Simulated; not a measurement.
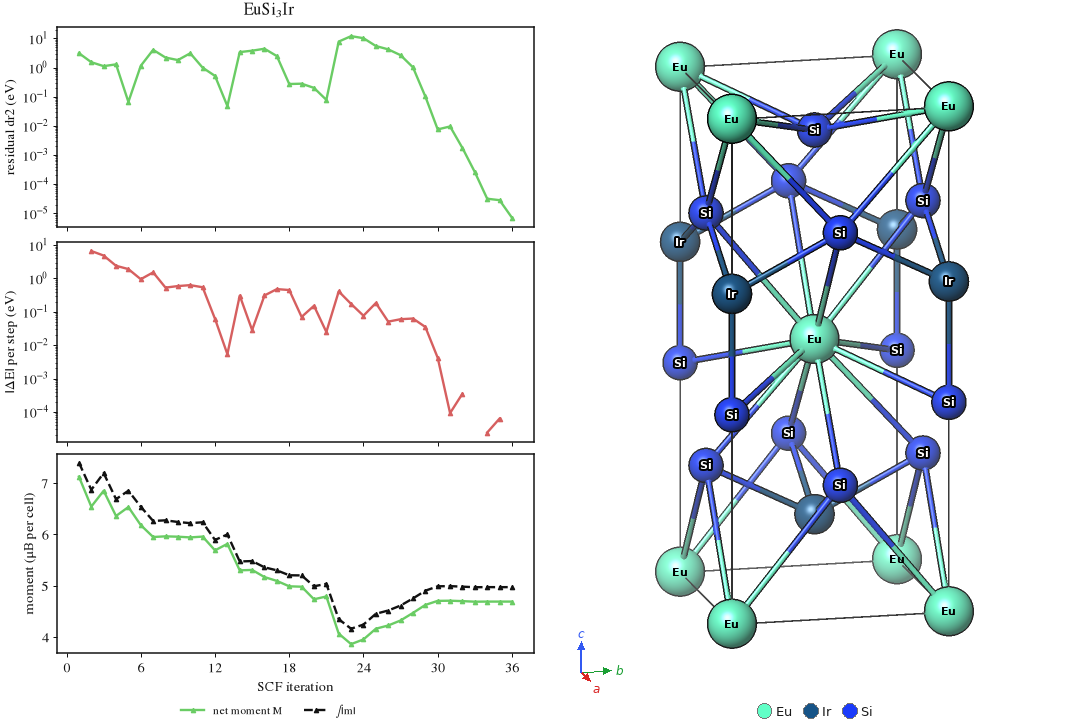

Beside the plot: the structure in its conventional cell.

The plot shows the SCF iterations of a calculation: density residual dr2, step-to-step change of the Harris–Foulkes energy, magnetic moments. Energy differences below 3 × 10⁻⁶ eV aren't drawn. dr2 is the charge part; the magnetisation has a residual of its own.

EuSi$_{3}$Ir (5 atoms in the cell), run with an electronic-structure code.

```
crystal:
  lattice:
    - [-2.1134848632, 2.1134848632, 4.9283464809]
    - [2.1134848632, -2.1134848632, 4.9283464809]
    - [2.1134848632, 2.1134848632, -4.9283464809]
  atoms:
    - { symbol: Eu, position: [0.0014594886, 0.0014594886, 0.0], spin: 7.34 }
    - { symbol: Ir, position: [0.6545820581, 0.6545820581, 0.0] }
    - { symbol: Si, position: [0.4153291843, 0.4153291843, 0.0] }
    - { symbol: Si, position: [0.2633146345, 0.7633146345, 0.5] }
    - { symbol: Si, position: [0.7633146345, 0.2633146345, 0.5] }
basis:
  ecutwfc: 500
kpoints:
  mp_grid: { grid: [15, 15, 15], shift: [0.5, 0.5, 0.5] }
hamiltonian:
  xc: r2scan
  hubbard: { sites: [{ species: Eu, l: f, u_eff: 8.0 }], double_counting: amf }
scf:
  occupations: { method: gaussian, width: 0.05 }
  lower_state_search: "off"
output:
  forces: true
  eigenvalues: true
  stress: true
magnetization:
  spin_polarized: true
```

Launched with:
```bash
dft run input.yaml --threads 8 --pin off --max-ram 14336MiB --backend cpu --events-out ev --progress --plain --runs-dir out
```

Question: How did this run end?

Answer: It did not finish: the time limit cut it off after 36 iterations. The residual is still falling at the last step (down to 7 × 10⁻⁶). The program keeps the magnetisation out of the quasi-Newton mixer until iteration 10 and then restarts the mixer with it.

Question: How do the moments develop?

Answer: The net moment goes from 7.1 to 4.7 μB per cell, with excursions between 3.9 and 7.1 on the way, though in an unconverged run this needn't be final.

Cost: the run behind this (5 atoms in its input) was stopped at its time limit after 1.7 min of wall time on 8 threads of Arm Neoverse V2, with a peak memory of 2.4 GiB. The host was shared, and the program was a development build.
